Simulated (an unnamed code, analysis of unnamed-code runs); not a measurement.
# Charge state 0 of V_Cl (F centre) in NaCl (Fm-3m), part 2 of 2

One charge state (0) of a vacancy in NaCl (Fm-3m), run in a cell of 128 host atoms with 1 Cl taken out.

unnamed code; plane-wave PAW DFT, PBEsol; relaxation and single points of a defect supercell.

So far: The starting structure; Relaxation, PBEsol.

### 3. Single point

Level of this step: plane-wave PAW DFT, PBEsol; single point of a neutral defect supercell on the structure relaxed with PBEsol (unnamed code).

This run also reports how far each state near the gap is spread, and the spin density at the nuclei.

q0_M1.point/input.yaml

```yaml
crystal:
  checkpoint: "../q0_M1.relax_smeared.run"
  host: checkpoint
basis:
  ecutwfc: 420
  xc_grid: 2
hamiltonian:
  xc: pbesol
kpoints:
  mp_grid: { grid: [1, 1, 1] }
magnetization:
  spin_polarized: true
  initial_magnetization: 1
  spin_locking: { lock_magnetization: hard }
scf:
  occupations: { method: fermi_dirac, width: 0.01 }
  max_iter: 100
output:
  forces: true
  eigenvalues: true
  charged_corrections:
    epsilon: 2.57
    static_epsilon: 6.01
    defect_position: [0.375, 0.625, 0.375]
  eigenstates: { localisation: true }
  populations: true
  efg: {}
  band_densities: [{ bands: [v1, v1] }, { bands: [c1, c1] }]
  write_density: true
  write_potential: true
  volumetric_format: npy
checkpoint:
  read: "../q0_M1.relax_smeared.run"
  write: "../q0_M1.point.run"
  compress: false
  write_wavefunctions: false
  write_every: 100000
```

Command:

```sh
$ dft run input.yaml --threads 4 --pin off --max-ram 18841MiB --backend cpu --events-out ev --progress --plain --runs-dir out
```

Numbers of over 12 decimals in the logs are rounded to 6 here.

The log of the run:

```text
[...]
crystal.checkpoint: the structure is that of <dir>, a `relax` run, at its step 4: its result, under pbesol at a charge of 0 e; 127 atoms read, 0 with a starting moment; crystal.structure_sha256 for this input is
[...]
Crystal: 127 atoms, lattice volume = 2809.856 Å³
Basis set: ecut = 420 eV, 55009 PW (Γ), exchange–correlation on 216×216×216 points (8 copies of the dense FFT grid, shifted against one another)
Bands: 636, of which v1, the nominal top of the filled ones, is band 509 counted from 1 (508 counted from 0)
Symmetry: 1 space group operations
[...]
k-points: 1
[...]
Starting moments: Σ|m| = 1 μB on 127 of 127 sites; this step starts from the density that it was given
[...]
SCF iter   1: F=—  HF=-161513.092964 eV  |F-HF|=—  |Δ(HF+E_count)|=         —  Δρ=2.02e-7 (↑2.02e-7 ↓2.01e-7)  dr2=8.45e-9  dr2_m=8.68e-12  M=1.000 μB ∫|m|=1.022 μB  β_m=0.30  ethr=2.63e-12  ⟨swp⟩=5.0  Hψ=3108  notcnv=0
[...]
SCF iter   2: F=-161513.092964 eV  HF=-161513.092964 eV  |F-HF|=4.07e-9  |Δ(HF+E_count)|=   2.62e-9  Δρ=1.63e-7 (↑1.63e-7 ↓1.62e-7)  dr2=5.65e-9  dr2_m=4.98e-12  M=1.000 μB ∫|m|=1.022 μB  ethr=1.00e-12  ⟨swp⟩=5.0  Hψ=4710  notcnv=0
SCF 1 converged in 2 iterations: F = -161513.092964 eV  dr2 = 5.65e-9
[...]
SCF converged after 2 iterations
Magnetization: 1.0000 μB (509.0000 up, 508.0000 down)
Absolute magnetization: 1.0231 μB (∫|ρ↑−ρ↓|, with the PAW one-centre terms)
[...]
Per-site moments (μB) at R_I (Å): [(0.000162303, 1.153835), (0.000137296, 1.154029), (0.000649993, 1.154009), [... 124 left out ...]
Free energy (F): -161513.092964 eV
[...]
Internal energy: -161513.092964 eV  (E = F + TS)
E sigma→0 (E₀):  -161513.092964 eV
Fermi energy:    5.562274 (↑ 5.778170, ↓ 3.532941) eV
[...]
--- Forces (eV/Å), atoms counted from 1 ---
  atom   1  Na    -0.00033601     0.00158263    -0.00013002
  atom   2  Cl     0.00140939    -0.00095879     0.00124165
  [... 41 atoms left out ...]
  atom  44  Cl     0.00038783     0.00001714    -0.00096334
  [... 1 atom left out ...]
  atom  46  Cl     0.00038918     0.00119749     0.00109457
  [... 5 atoms left out ...]
  atom  52  Na    -0.00263537     0.00103383     0.00342805
  [... 5 atoms left out ...]
  atom  58  Na     0.00007027     0.00159894    -0.00128086
  [... 1 atom left out ...]
  atom  60  Na    -0.00006948    -0.00084084    -0.00121958
  [... 20 atoms left out ...]
  atom  81  Cl    -0.00201853     0.00026827     0.00166219
  atom  82  Na     0.00222837     0.00051934    -0.00003334
  atom  83  Cl     0.00097895     0.00192921     0.00185649
  atom  84  Na    -0.00103964    -0.00114717     0.00047399
  [... 5 atoms left out ...]
  atom  90  Na    -0.00043311    -0.00005460    -0.00371272
  [... 37 atoms left out ...]
  max |Σ_I F_I| component: 5.01e-5 eV/Å
--- PAW observables at the nuclei: V_zz in 10²¹ V/m², potentials from the cell's mean, atoms counted from 1 ---
  [... 86 lines on atoms farther from the defect left out ...]
  atom  44  Cl V_zz =    +0.397387   η = 0.1801   by run symmetry: allowed
            electrostatic potential = -1772.518100 V   contact ρ = 24015.909573 e/Å³   contact ρ_s (e/Å³): all electrons +0.306830, valence +0.305053
  [... 2 lines on atoms farther from the defect left out ...]
  atom  46  Cl V_zz =    +0.395654   η = 0.1804   by run symmetry: allowed
[...]
atom  52  Na V_zz =    +0.333299   η = 0.0094   by run symmetry: allowed
[...]
atom  58  Na V_zz =    +0.335244   η = 0.0078   by run symmetry: allowed
[...]
atom  60  Na V_zz =    +0.335764   η = 0.0026   by run symmetry: allowed
[...]
atom  81  Cl V_zz =    +0.389659   η = 0.2107   by run symmetry: allowed
[...]
atom  82  Na V_zz =    +0.336352   η = 0.0178   by run symmetry: allowed
[...]
atom  83  Cl V_zz =    +0.393181   η = 0.1989   by run symmetry: allowed
[...]
atom  84  Na V_zz =    +0.337560   η = 0.0067   by run symmetry: allowed
[...]
atom  90  Na V_zz =    +0.337258   η = 0.0041   by run symmetry: allowed
[...]
--- Band table (eV) ---
[...]
--- Löwdin populations: 127 sites ---
  site symbol       q [e]    m [muB]
     0     Na      8.3084     0.0003
     1     Cl      7.6518     0.0003
  [... 41 atoms left out ...]
    43     Cl      7.6539     0.0094
  [... 1 atom left out ...]
    45     Cl      7.6539     0.0094
  [... 5 atoms left out ...]
    51     Na      8.3788     0.1040
  [... 5 atoms left out ...]
    57     Na      8.3789     0.1042
  [... 1 atom left out ...]
    59     Na      8.3791     0.1044
  [... 20 atoms left out ...]
    80     Cl      7.6540     0.0094
    81     Na      8.3787     0.1039
    82     Cl      7.6539     0.0094
    83     Na      8.3788     0.1041
  [... 5 atoms left out ...]
    89     Na      8.3785     0.1035
  [... 37 atoms left out ...]
  spilling = 0.002667 (of n_electrons = 1017.000000)
--- Band densities, each state counted as filled ---
  window                                       electrons  max residual (eV)  cut levels
  bands: [v1, v1]                    1.000000 + 1.000000             5.9e-5           0
  bands: [c1, c1]                    1.000000 + 1.000000             7.1e-5           0
```

Wall time 1.9 min (4 threads of Arm Neoverse V1, shared host); peak memory 7.6 GiB.

From eigenstates.tsv, first k-point; energies on the run's zero. The participation number counts the atoms that a state is spread over, of 127; bands count from 0.

```csv
spin,band,energy (eV),occupation,participation,largest share on,share
down,502,1.004,1.00,38.3,Cl93,0.06
down,503,1.005,1.00,41.1,Cl40,0.05
down,504,1.005,1.00,39.3,Cl119,0.07
down,505,1.140,1.00,66.9,Cl103,0.02
down,506,1.140,1.00,66.6,Cl103,0.02
down,507,1.140,1.00,66.8,Cl103,0.02
down,508,5.915,0.00,38.8,Na60,0.06
down,509,6.639,0.00,35.8,Na60,0.06
down,510,7.548,0.00,66.1,Na58,0.04
down,511,7.548,0.00,66.8,Na52,0.04
down,512,7.548,0.00,63.4,Na60,0.05
up,503,1.004,1.00,36.4,Cl40,0.07
up,504,1.004,1.00,36.7,Cl119,0.07
up,505,1.139,1.00,66.5,Cl103,0.02
up,506,1.139,1.00,66.3,Cl103,0.02
up,507,1.139,1.00,66.4,Cl103,0.02
up,508,5.209,1.00,11.2,Na60,0.12
up,509,6.347,0.00,116.9,Na60,0.02
up,510,7.441,0.00,43.8,Na58,0.06
up,511,7.442,0.00,42.6,Na52,0.06
up,512,7.442,0.00,36.8,Na60,0.09
up,513,7.647,0.00,63.1,Cl10,0.04
```

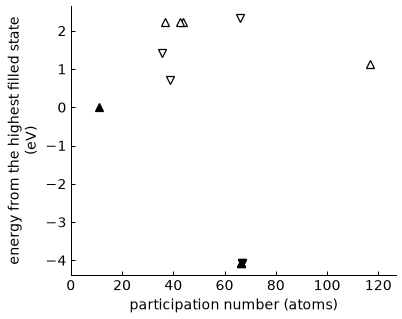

States next to the filling edge at the first k-point: energy against spread. Filled marks are occupied, open marks empty; triangles up and down are the spins.

Under PBEsol at the zone centre alone, the highest filled state is spin up, spread over 11 of 127 atoms, and the lowest empty one, 0.71 eV above it, is spin down, spread over 39 of 127 atoms.

Valence electrons by atom (Löwdin), nearest atoms first, with the excess over far atoms of the same element, which can also hold differences between inequivalent host sites (the log counts sites from 0):

```csv
atom,distance from the centre (Å),electrons,excess
Na82,2.81,8.379,0.070
Na84,2.81,8.379,0.070
Na60,2.81,8.379,0.070
Na58,2.82,8.379,0.070
Na52,2.82,8.379,0.070
Na90,2.82,8.378,0.069
Cl81,3.95,7.654,0.002
Cl44,3.95,7.654,0.002
```

The atoms' spheres hold 0.20 of the 1 μB, none over 0.02 μB.

Isotropic hyperfine couplings from the contact spin densities (Fermi contact term with core polarisation, no dipolar part), the largest:

```csv
atom,isotope,distance from the centre (Å),contact spin density (e/Å³),A (MHz)
Na60,23Na,2.81,0.383,67.2
Na58,23Na,2.82,0.382,66.9
Na52,23Na,2.82,0.381,66.8
Na84,23Na,2.81,0.381,66.8
Na82,23Na,2.81,0.380,66.7
Na90,23Na,2.82,0.378,66.4
Cl28,35Cl,3.96,0.307,20.0
Cl20,35Cl,3.96,0.307,20.0
Cl22,35Cl,3.96,0.307,19.9
Cl46,35Cl,3.96,0.307,19.9
```

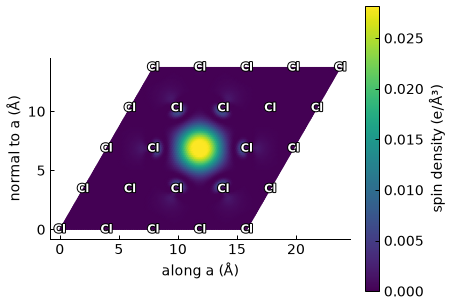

Spin density in the ac plane at fractional y = 0.625, through the centre, with atoms of Cl within 0.45 Å of it.

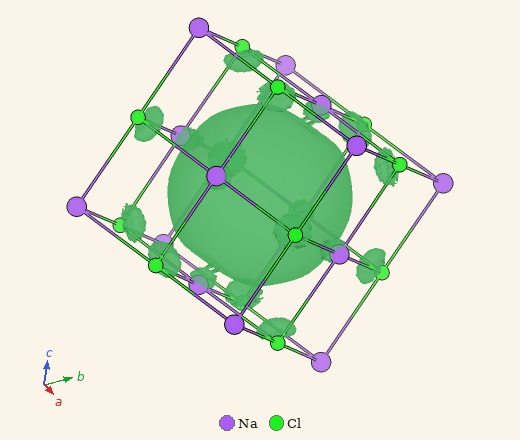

Surface of spin density = 0.0044 e/Å³, which holds about 70 % of the integral of its size. Atoms within 5.5 Å of the centre are drawn.

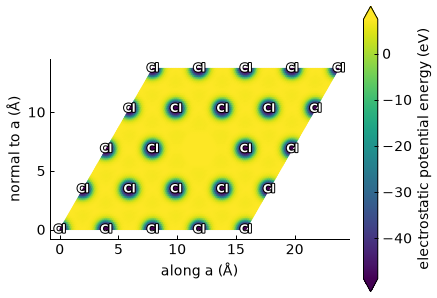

Electrostatic potential energy in the ac plane at fractional y = 0.625, through the centre, with atoms of Cl within 0.45 Å of it. With pseudopotentials it is smooth inside the atoms' cores, unlike the true potential.

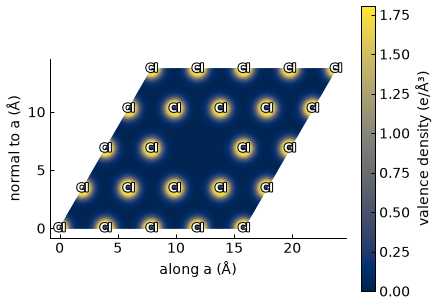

Valence density in the ac plane at fractional y = 0.625, through the centre, with atoms of Cl within 0.45 Å of it. It is the smooth field of the valence electrons, not physical close to the nuclei.

From the caveats of place-levels on the PBEsol run of this state at the zone centre alone, each cut to its opening words:

- charge 0 (1 μB): its only k-point is the zone centre, where a defect's energies can be off by tenths of an eV or more
- charge 0 (1 μB): flagged: stability check not made

### 4. Results

```json
{
 "charge": "0",
 "total moment": "1.00 μB, locked in the input",
 "energy gained in the first finished relaxation of this state as set up": "0.40 eV, from the randomly displaced start",
 "largest displacement from the ideal sites": "0.02 Å",
 "atoms nearest to the centre": "Na 2.81, Na 2.81, Na 2.81, Na 2.82, Na 2.82, Na 2.82 Å",
 "highest filled state at the first k-point": "spin up, spread over 11 of 127 atoms",
 "lowest empty state at the first k-point": "0.71 eV above it, spin down, spread over 39 of 127 atoms",
 "largest contact hyperfine coupling": "67 MHz (23Na, Na60)"
}
```

**Reading.** At charge 0 the cell relaxes by 0.40 eV from its start (a figure that depends in part on that start) in its first finished relaxation; after the last one (PBEsol) atoms stand up to 0.02 Å from the ideal sites; at the first k-point the highest filled state is spread over 11 of 127 atoms and the lowest empty one lies 0.71 eV above it. place-levels (PBEsol) holds charge 0 at 1 μB. The energy fell by 0.399 eV from the randomly displaced start; against the sites as typed, Na90 ends farthest off, by 0.02 Å. Keep in mind: PBEsol makes the gap too small and tends to spread out bound carriers.

[Logs are printed without paths, hosts, clocks, repeated set-up lines and the standing remarks that a program may print on its own settings, such as how far it seeks lower states.]

[Hosts, paths, dates, database ids (printed as entryN), source tags and the programs' standing remarks are cut or masked in the printed files.]

[A defect's name tells the site on which it was built; relaxed atoms can leave that site.]

[For some hosts the program warned that the k-mesh of the response run may be too coarse for force constants and the static dielectric constant; such warnings are not shown here.]
